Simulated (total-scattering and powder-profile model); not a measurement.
# Peak widths in the powder pattern of Be: size and strain

Beryllium in the hexagonal space group P6₃/mmc, a = 2.285 Å and c = 3.584 Å. The lines were simulated for Cu Kα₁ radiation with everything equal but the crystallites: large ones, ones of 100 nm and 8 nm, and ones with a microstrain of 0.4 %. The left panel shows the shape that the simulation gives one line, without its neighbours; the right one shows the widths of all lines.

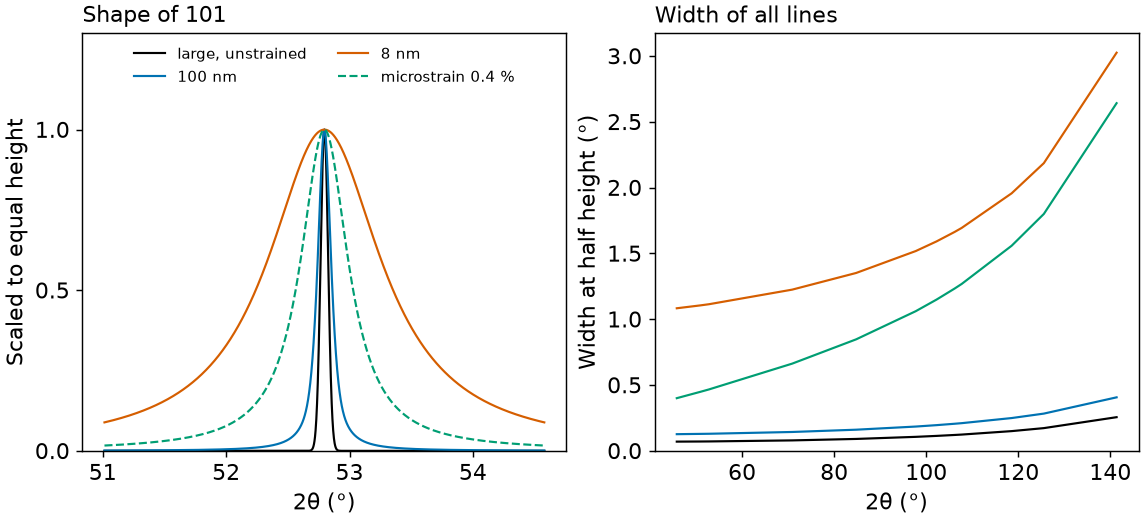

(101) at 52.8° is 0.071° wide for large, unstrained crystallites, which is the instrument's share, and 1.114° for crystallites of 8 nm. Scherrer's formula D = 0.9λ/(β cos θ), with the difference of 1.043° as β, gives 8.5 nm, close to the 8 nm put in. Microstrain, a spread of the lattice constants, broadens lines by 4ε tan θ and so acts most at high angles (0.400° to 2.642° wide over this range at 0.4 %), while the size broadens them by 1/cos θ, nearly evenly at low angles. That difference tells the two apart.
